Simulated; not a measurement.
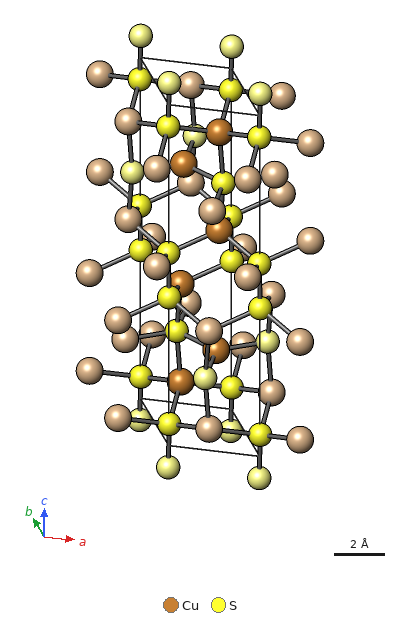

**Figure 1.** The structure as given in the input (ball-and-stick view of the cell of the calculation, seen at an oblique angle; neighbours outside the cell are drawn fainter). Near neighbours in the crystal (not all of them lie inside the picture): Cu has 4 S at 2.28 to 2.35 Å; Cu has 3 S at 2.17 to 2.18 Å; S has 3 Cu at 2.28 to 2.29 Å and 1 S at 2.09 Å; S has 5 Cu at 2.17 to 2.35 Å.

Field-gradient calculation of CuS (charge −1) (part 1 of 2)

CuS (12 atoms in the cell, total charge −1), computed with DFT, revPBE, plane waves, PAW, spin-polarised.

The structure derives from a Materials Project entry.

What the program printed
```
Warning: basis.ecutwfc = 200.00368890801178 eV is below the records' recommended 420 eV, and the density's cutoff is lower with it unless basis.ecutrho_ratio is high enough to keep the records' density cutoff: compare with a run at a higher cutoff
Engine: dft, x86_64-unknown-linux-gnu
Pseudopotentials: kind: paw
Pseudopotential: Cu, paw, valence charge 19, recommended cutoff 420 eV (normal), Cu.paw
Pseudopotential: S, paw, valence charge 6, recommended cutoff 420 eV (normal), S.paw
Functional definition: revPBE
  parameter kappa = 1.245
  parameter beta = 0.06672455060314922
  exchange = pbe_x(kappa = kappa, mu = beta*pi^2/3)
  correlation = pbe_c(beta = beta)
Crystal: 12 atoms, lattice volume = 200.352 Å³
Basis set: ecut = 200.00368890801178 eV, 1327 PW (Γ), exchange–correlation on 36×36×160 points (8 copies of the dense FFT grid, shifted against one another)
Bands: 95, of which v1, the nominal top of the filled ones, is band 76 counted from 1 (75 counted from 0)
Symmetry: 8 space group operations
Space group: Cmcm (ITA 63), of the structure as read, at distance tolerance 5.9e-5 Å
Magnetic group: BNS 63.457 (UNI 555), of the structure as read, at distance tolerance 5.9e-5 Å
k-points: 114 of 588
Non-local potential: Cu, projectors of the file, l = 0: 3, l = 1: 2, l = 2: 3, l = 3: 1
Non-local potential: S, projectors of the file, l = 0: 2, l = 1: 2, l = 2: 2
PAW form: soft (Blöchl's): semilocal exchange-correlation on the pseudo side does not see the compensation charge
PAW frozen core: Cu, regenerated for the run's functional, and the local potential with it (the file was generated under x = pbe(κ = 0.804, μ = 0.2195149727645171), c = pbe(β = 0.06672455060314922))
PAW frozen core: S, regenerated for the run's functional, and the local potential with it (the file was generated under x = pbe(κ = 0.804, μ = 0.2195149727645171), c = pbe(β = 0.06672455060314922))
PAW one-centre angular grid: Cu, 590 points (default); XC on 64 Gauss nodes
PAW one-centre angular grid: S, 110 points (default); XC on 64 Gauss nodes
Initial density: superposition of atomic densities (chi_scale 0.1, normalization cell)
Starting moments: Σ|m| = 6 μB on 6 of 12 sites
Initial wavefunctions: pseudopotential atomic-orbital guess
Functional: x = revpbe(κ = 1.245, μ = 0.2195149727645171), c = pbe(β = 0.06672455060314922)
SCF iter   1: F=—  HF=-45151.492392 eV  |F-HF|=—  |Δ(HF+E_count)|=         —  Δρ=2.64e-1 (↑2.64e-1 ↓2.24e-1)  dr2=3.24e2  dr2_m=8.37e-1  M=4.424 μB ∫|m|=4.972 μB  β_m=0.30  ethr=3.10e-3  ⟨swp⟩=5.7  Hψ=78794  notcnv=0  defer=75
preconditioner: auto → Kerker (q_TF=auto, 2.603 Å⁻¹)  [metal: Δε(μ)=0.001 eV  Ē_g=8.433 eV  σ=0.050 eV  W_gap=0.01  n_scr=66 (ndim 8)  ℏωp=26.6 eV  f_vac=0.040  D(μ)=17.16/eV (n_scr^D=218)]
spin=Collinear: Kerker preconditioning applied to the charge; magnetization (m = ρ↑ − ρ↓) channel mixes plain (no charge-response kernel on spin).
SCF iter   2: F=—  HF=-45094.003998 eV  |F-HF|=—  |Δ(HF+E_count)|=    5.75e1  Δρ=1.19e-1 (↑3.46e-2 ↓1.19e-1)  dr2=1.15e1  dr2_m=9.82e0  M=0.277 μB ∫|m|=0.568 μB  β_m=0.30  ethr=3.10e-3  ⟨swp⟩=3.1  Hψ=57412  notcnv=0  defer=2103
SCF iter   3: F=—  HF=-45098.391235 eV  |F-HF|=—  |Δ(HF+E_count)|=    4.39e0  Δρ=8.81e-2 (↑2.31e-2 ↓8.81e-2)  dr2=7.50e0  dr2_m=5.04e0  M=0.228 μB ∫|m|=0.458 μB  β_m=0.30  ethr=3.10e-3  ⟨swp⟩=1.9  Hψ=25889  notcnv=0  defer=2800
SCF iter   4: F=—  HF=-45101.527630 eV  |F-HF|=—  |Δ(HF+E_count)|=    3.14e0  Δρ=3.87e-2 (↑3.87e-2 ↓3.79e-2)  dr2=3.42e-1  dr2_m=2.61e0  M=0.208 μB ∫|m|=0.379 μB  β_m=0.30  ethr=3.10e-3  ⟨swp⟩=2.3  Hψ=37480  notcnv=0  defer=2981
SCF iter   5: F=—  HF=-45101.587002 eV  |F-HF|=—  |Δ(HF+E_count)|=   5.94e-2  Δρ=3.00e-2 (↑3.00e-2 ↓2.60e-2)  dr2=1.82e-1  dr2_m=1.39e0  M=0.158 μB ∫|m|=0.294 μB  β_m=0.30  ethr=2.26e-4  ⟨swp⟩=1.6  Hψ=22703  notcnv=0  defer=2981
SCF iter   6: F=—  HF=-45101.783607 eV  |F-HF|=—  |Δ(HF+E_count)|=   1.97e-1  Δρ=2.16e-2 (↑2.16e-2 ↓1.84e-2)  dr2=3.09e-2  dr2_m=7.30e-1  M=0.124 μB ∫|m|=0.237 μB  β_m=0.30  ethr=1.21e-4  ⟨swp⟩=2.0  Hψ=37385  notcnv=0  defer=2977
Mixer restart at iter 6: flushing history
spin-set hold released at iteration 6 (site moments contracting): the magnetisation degrees of freedom join the quasi-Newton model from the next iteration; the mixer history was flushed
SCF iter   7: F=—  HF=-45101.823086 eV  |F-HF|=—  |Δ(HF+E_count)|=   3.95e-2  Δρ=1.60e-2 (↑1.60e-2 ↓1.33e-2)  dr2=1.90e-2  dr2_m=3.91e-1  M=0.093 μB ∫|m|=0.184 μB  β_m=0.65  ethr=2.05e-5  ⟨swp⟩=1.1  Hψ=25024  notcnv=0  defer=2949
SCF iter   8: F=—  HF=-45101.874833 eV  |F-HF|=—  |Δ(HF+E_count)|=   5.17e-2  Δρ=1.52e-3 (↑1.20e-3 ↓1.52e-3)  dr2=1.26e-2  dr2_m=1.14e-4  M=0.006 μB ∫|m|=0.023 μB  β_m=0.53  ethr=1.26e-5  ⟨swp⟩=2.0  Hψ=33359  notcnv=0  defer=2949
SCF iter   9: F=—  HF=-45101.873625 eV  |F-HF|=—  |Δ(HF+E_count)|=   1.21e-3  Δρ=3.88e-4 (↑3.63e-4 ↓3.88e-4)  dr2=1.40e-3  dr2_m=5.43e-5  M=0.004 μB ∫|m|=0.019 μB  β_m=0.76  ethr=8.33e-6  ⟨swp⟩=2.0  Hψ=26735  notcnv=0  defer=2949
SCF iter  10: F=—  HF=-45101.874796 eV  |F-HF|=—  |Δ(HF+E_count)|=   1.17e-3  Δρ=2.65e-4 (↑2.25e-4 ↓2.65e-4)  dr2=8.11e-4  dr2_m=1.01e-5  M=0.002 μB ∫|m|=0.009 μB  β_m=0.88  ethr=9.29e-7  ⟨swp⟩=2.1  Hψ=28005  notcnv=0  defer=2949
SCF iter  11: F=—  HF=-45101.875477 eV  |F-HF|=—  |Δ(HF+E_count)|=   6.82e-4  Δρ=1.15e-4 (↑1.15e-4 ↓1.00e-4)  dr2=1.36e-4  dr2_m=2.95e-7  M=-0.000 μB ∫|m|=0.000 μB  β_m=0.84  ethr=5.37e-7  ⟨swp⟩=2.0  Hψ=30391  notcnv=0  defer=2949
SCF iter  12: F=—  HF=-45101.875550 eV  |F-HF|=—  |Δ(HF+E_count)|=   7.26e-5  Δρ=1.08e-4 (↑8.84e-5 ↓1.08e-4)  dr2=4.99e-5  dr2_m=8.77e-7  M=-0.001 μB ∫|m|=0.002 μB  β_m=0.80  ethr=9.03e-8  ⟨swp⟩=2.0  Hψ=30440  notcnv=0  defer=2949
SCF iter  13: F=—  HF=-45101.875756 eV  |F-HF|=—  |Δ(HF+E_count)|=   2.06e-4  Δρ=2.37e-5 (↑2.37e-5 ↓2.37e-5)  dr2=9.60e-6  dr2_m=1.11e-7  M=-0.000 μB ∫|m|=0.001 μB  β_m=0.90  ethr=3.30e-8  ⟨swp⟩=2.0  Hψ=30455  notcnv=0  defer=2949
SCF iter  14: F=—  HF=-45101.875757 eV  |F-HF|=—  |Δ(HF+E_count)|=   5.18e-7  Δρ=1.10e-5 (↑1.10e-5 ↓1.06e-5)  dr2=2.57e-6  dr2_m=1.90e-9  M=-0.000 μB ∫|m|=0.000 μB  β_m=0.90  ethr=6.36e-9  ⟨swp⟩=2.0  Hψ=28957  notcnv=0  defer=2949
SCF iter  15: F=—  HF=-45101.875757 eV  |F-HF|=—  |Δ(HF+E_count)|=   4.10e-8  Δρ=5.78e-6 (↑4.97e-6 ↓5.78e-6)  dr2=6.56e-7  dr2_m=3.18e-9  M=0.000 μB ∫|m|=0.000 μB  β_m=0.95  ethr=1.70e-9  ⟨swp⟩=2.0  Hψ=22737  notcnv=0  defer=2949
SCF iter  16: F=—  HF=-45101.875757 eV  |F-HF|=—  |Δ(HF+E_count)|=   2.64e-8  Δρ=2.26e-6 (↑2.07e-6 ↓2.26e-6)  dr2=4.07e-8  dr2_m=1.28e-9  M=0.000 μB ∫|m|=0.000 μB  β_m=0.95  ethr=6.62e-11  ⟨swp⟩=8.1  Hψ=101121  notcnv=0
SCF iter  17: F=-45101.875757 eV  HF=-45101.875757 eV  |F-HF|=4.66e-10  |Δ(HF+E_count)|=   3.39e-9  Δρ=5.83e-7 (↑5.83e-7 ↓5.30e-7)  dr2=2.93e-9  dr2_m=5.15e-11  M=0.000 μB ∫|m|=0.000 μB  ethr=2.69e-11  ⟨swp⟩=3.0  Hψ=45201  notcnv=0
SCF 1 converged in 17 iterations: F = -45101.875757 eV  dr2 = 2.93e-9
  greatest PAW one-centre occupation: 1.020 electrons in one spin orbital (limit 2), on the Cu atom at site 2 (counted from 0), in its partial waves of l = 1
```

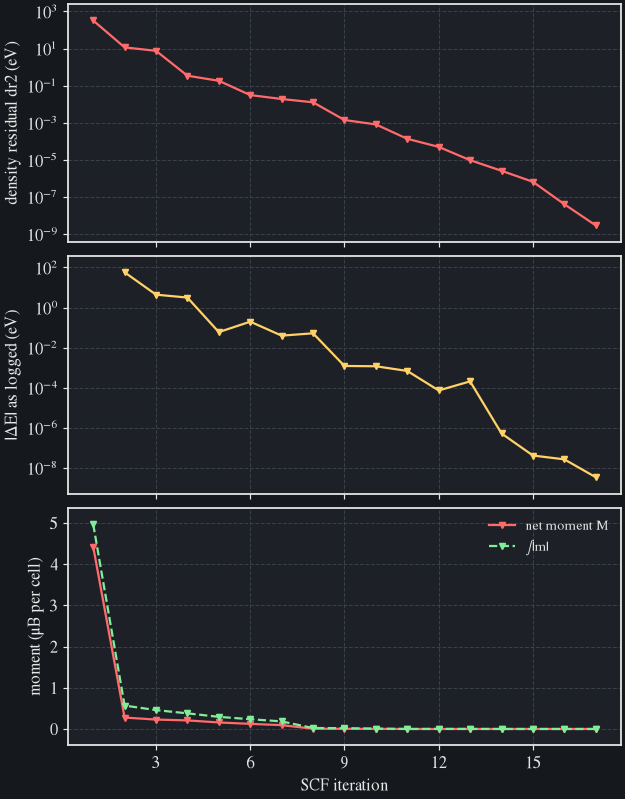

**Figure 2.** Convergence of the self-consistent field: density residual dr2, size of the energy change and magnetic moment against the SCF iteration. The residual falls at every step. The net moment goes from 4.4 to 0.0 μB per cell, and ∫|m| falls to zero.

```
WARN: the starting moments were not kept: the SCF closed with an absolute magnetisation of 1.6e-5 μB, where they sum to 6 μB in size (6 sites). That is at most 0.1 of that sum. Measured as dr2_m measures the in/out step, that magnetisation stands 1.4e-11 eV from none, at or under the dr2_threshold of 1.0e-7 eV: it is no larger than a step whose dr2_m would equal this threshold. The system may hold no moment; this SCF shows only that its start led to no more than that. To try another start: raise the starting moments (crystal.atoms[].spin, magnetization.per_species, magnetization.initial_magnetization, or on a non-collinear deck that types none of these the spinor_matrix: blocks that start its atoms; where the total moment is fixed, keep their sum and leave initial_magnetization as it is; typed ones take the place of any that the run laid by itself, positive ones on a crystal's lanthanoids without a Hubbard term where scf.initial_density.shell_occupations: [] is typed) or, if the notice of its spin-set hold's release reads "site moments contracting" or "site moments show no strong build", lengthen the hold (scf.mixing.spin_hold: { on: { confirm: 4 } }). Each may lead to a state that holds a moment. A second SCF, from the converged charge density, with the starting moments and any scf.initial_density.shell_occupations laid on it anew, would have followed, and was not run: the deck does not ask for one (magnetization.retry_lost_moments is false, the default). To let it run, set magnetization.retry_lost_moments: true and run the deck again, where that key's refused combinations let it; where memory then withholds it, that run's warning says so.
SCF converged after 17 iterations
Magnetization: 0.0000 μB (75.5000 up, 75.5000 down)
Absolute magnetization: 0.0000 μB (∫|ρ↑−ρ↓|, with the PAW one-centre terms)
Spin contamination: 0.0000 ħ² per cell (⟨S²⟩ above its minimum at these occupations)
Per-site moments (μB) at R_I (Å): [(2.452596119405854e-7, 0.9393314684967019), (2.452596118924934e-7, 0.9393314684967019), (2.4525961172318273e-7, 0.9393314684967019), (5.633823584490571e-7, 0.8951384609898054), (2.452596117032712e-7, 0.9393314684967019), (5.633823581663475e-7, 0.8951384609898054), (7.312729147185428e-7, 0.863695855584105), (1.5042640825454806e-6, 0.8951384609898054), (7.312729148292087e-7, 0.863695855584105), (1.504264082707785e-6, 0.8951384609898054), (7.312729146910583e-7, 0.863695855584105), (7.312729148816227e-7, 0.863695855584105)]
Free energy (F): -45101.875757 eV
Harris-Foulkes:  -45101.875757 eV  (|F-HF|=4.66e-10)
Internal energy: -45101.854246 eV  (E = F + TS)
E sigma→0 (E₀):  -45101.865001 eV
Entropy (-TS):   -0.021510 eV (-1.793 meV/atom)
Fermi energy:    9.275802 eV
--- Per-component energies (eV) ---
  E_band       = -3051.425164
  E_kinetic    = 2595.189240
  E_local      = -33785.867753  (includes V_loc(G=0)·N_el)
  E_nonlocal   = 3082.440276
  E_hartree    = 15092.724311
  E_xc         = -1127.132901
  E_vxc        = -1224.813266  (∫ρ·V_xc dr)
  E_paw        = -14173.219601  (= ΣΔE_a)
  E_vpaw       = -3903.792888  (= ΣTr[D̂ρ^β])
  E_aug_tail   = -0.033725  (compensation charges beyond the density's cutoff)
  E_ewald      = -16785.609289
  E_core_change = -0.344806  (= ΣΔE_core)
  E_smearing   = -0.021510  (= −TS)
  E_closure    = 0.000000  (closes the sum)
  E_deformation_potential = -14.955768  (in the stress; not in F)
  Σ components = -45101.875757   (vs F -45101.875757, Δ=0.00e0)
--- Forces (eV/Å), atoms counted from 1 ---
  atom   1  Cu     0.00000000    -0.04567699    -0.12384076
  atom   2  Cu    -0.00000000     0.04567699    -0.12384076
  atom   3  Cu     0.00000000    -0.04567699     0.12384076
  atom   4  Cu     0.00000000    -0.04479457     0.00000000
  atom   5  Cu    -0.00000000     0.04567699     0.12384076
  atom   6  Cu     0.00000000     0.04479457     0.00000000
  atom   7  S     -0.00000000     0.05596386    -0.11664132
  atom   8  S      0.00000000    -0.04113291     0.00000000
  atom   9  S      0.00000000    -0.05596386    -0.11664132
  atom  10  S      0.00000000     0.04113291     0.00000000
  atom  11  S     -0.00000000     0.05596386     0.11664132
  atom  12  S      0.00000000    -0.05596386     0.11664132
  max |Σ_I F_I| component: 1.39e-17 eV/Å
--- Stress (GPa, compression-positive) ---
        8.715917       0.000000       0.000000
        0.000000       9.385313       0.000000
        0.000000       0.000000       6.050465
  P = ⅓ Tr σ = 8.0506 GPa (80.506 kbar)
```

Time and hardware: the run behind this (12 atoms in its input) took 23 s of wall time on 4 threads of Intel Xeon 6975P-C (Granite Rapids), with a peak memory of 1.3 GiB. Command: `dft run input.yaml --threads 4 --pin off --max-ram 8192MiB --backend cpu --events-out ev --progress --plain --runs-dir out`. The host was shared with other jobs. The program was a development build.
